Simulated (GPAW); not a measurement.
Consider PdSeO3 (C2/m).

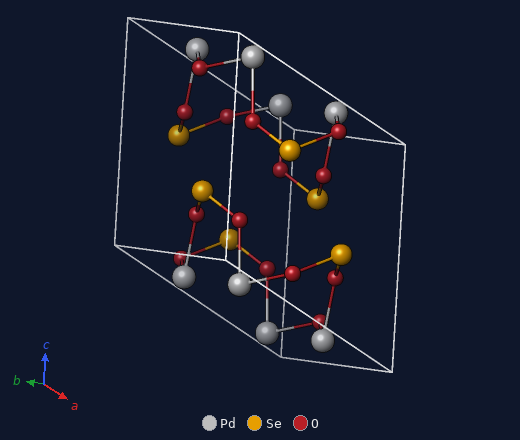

The structure (palladium light grey, selenium orange, oxygen red). Some periodic images of atoms are drawn too.

```xyz
10
Lattice="3.4752 -3.5163 0.0000 3.4752 3.5163 0.0000 -3.3372 0.0000 6.2064" Properties=species:S:1:pos:R:3 pbc="T T T"
Pd    1.7376    1.7582    0.0000
Pd    1.7376   -1.7582    0.0000
Se    3.4512    0.0000    2.1901
Se    0.1620    0.0000    4.0163
O    -0.7458   -1.3662    4.4285
O     1.3446    0.0000    5.3716
O    -0.7458    1.3662    4.4285
O     2.2686    0.0000    0.8349
O     4.3590    1.3662    1.7779
O     4.3590   -1.3662    1.7779
```

Absorber: atom 3, with 2 O at 1.69 Å and 1 O at 1.80 Å (distorted pyramidal, site symmetry m). Method: GPAW, LDA, full core hole (charged cell), 10-atom cell with 4.9 Å between holes, 4×4×3 k points, dipole transitions, Gaussian full width 2.33 eV up to 4 eV, rising linearly to 3.5 eV at 25 eV.

Question: What does the Se K edge look like?

Main maxima up to 30 eV above the zero (height): 2.4 eV (3.40), 11.6 eV (1.08) and 20.2 eV (0.68). A K edge sees empty p states on the absorber. 

The Se K spectrum (energy from the lowest empty level; intensity scaled to a mean of 1 over the first 20 eV; polarised curves are means over the symmetry-equivalent atoms):

| E (eV) | isotropic | ε ∥ x | ε ∥ y | ε ∥ z |
| --- | --- | --- | --- | --- |
| -2.0 | 0.03 | 0.04 | 0.02 | 0.02 |
| -0.5 | 0.52 | 0.69 | 0.42 | 0.44 |
| 1.0 | 2.21 | 2.77 | 1.91 | 1.96 |
| 2.5 | 3.37 | 3.15 | 3.91 | 3.04 |
| 4.0 | 1.42 | 1.01 | 2.00 | 1.23 |
| 5.5 | 0.31 | 0.30 | 0.33 | 0.30 |
| 7.0 | 0.22 | 0.19 | 0.17 | 0.29 |
| 8.5 | 0.43 | 0.56 | 0.28 | 0.47 |
| 10.0 | 0.86 | 1.09 | 0.82 | 0.66 |
| 11.5 | 1.08 | 1.06 | 1.49 | 0.68 |
| 13.0 | 0.88 | 0.81 | 1.22 | 0.61 |
| 14.5 | 0.60 | 0.54 | 0.75 | 0.50 |
| 16.0 | 0.52 | 0.43 | 0.65 | 0.49 |
| 17.5 | 0.55 | 0.45 | 0.65 | 0.56 |
| 19.0 | 0.64 | 0.56 | 0.69 | 0.65 |
| 20.5 | 0.68 | 0.67 | 0.70 | 0.66 |
| 22.0 | 0.63 | 0.65 | 0.66 | 0.57 |
| 23.5 | 0.55 | 0.60 | 0.61 | 0.45 |
| 25.0 | 0.48 | 0.52 | 0.52 | 0.39 |
| 26.5 | 0.43 | 0.45 | 0.45 | 0.40 |
| 28.0 | 0.44 | 0.45 | 0.42 | 0.46 |
| 29.5 | 0.47 | 0.51 | 0.39 | 0.52 |
| 31.0 | 0.50 | 0.58 | 0.36 | 0.56 |

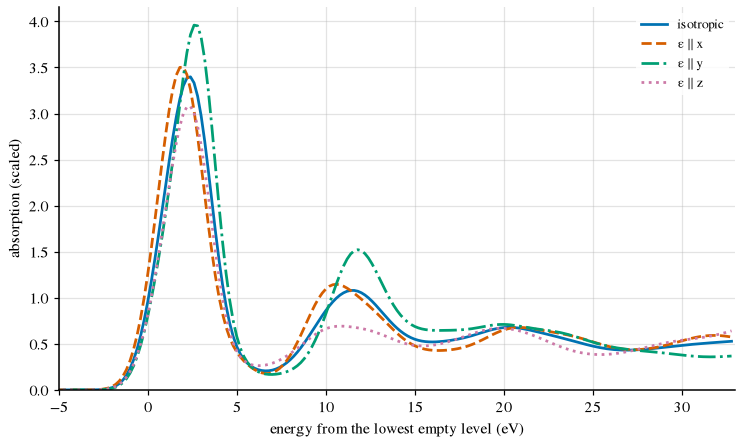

The Se K edge.

The script folds with a Gaussian, whereas the core hole's own line is a Lorentzian, so the onset is too steep and the first peak too high. The holes are only 4.9 Å apart, so the shape is probably not converged with cell size; no larger cell was run here. The mesh is coarse (0.34 Å⁻¹ between points), so small maxima may be mesh ripples. Lifetime broadening is put in by hand, and intensities beyond about 20 eV depend on it and on the partial waves; weight that the partial waves miss at high energy is lost. The structure is a computed Materials Project entry and may be a hypothetical form.

Run times and hardware (GPAW, LDA, PdSeO3, 10 atoms, cutoff 500 eV), all on 4 MPI ranks of AMD EPYC 7R43 (Zen 3), shared host:

| run | k-mesh | spectrum's k-mesh | empty bands | core hole | wall time |
| --- | --- | --- | --- | --- | --- |
| SCF | 5×5×4 | – | – | – | 60 s |
| core-level spectrum | 4×4×3 | 4×4×3 | 103 | FCH | 77 s |

[Banner, clock and machine lines of the logs are left out without a mark of their own.]

[Logs are printed without paths, hosts, clocks, repeated set-up lines and the standing remarks that a program may print on its own settings, such as how far it seeks lower states.]

[Hosts, paths, dates, database ids (printed as entryN), source tags and the programs' standing remarks are cut or masked in the printed files.]

[Lists of maxima count a maximum above −3 eV only where it reaches 4 % of the highest in the window and stands out from its surroundings by 2 % of it (1.5 % where it reaches 55 %); shoulders and weaker maxima are passed over, and of the rest the first, up to two pre-edge ones and the few strongest are named.]
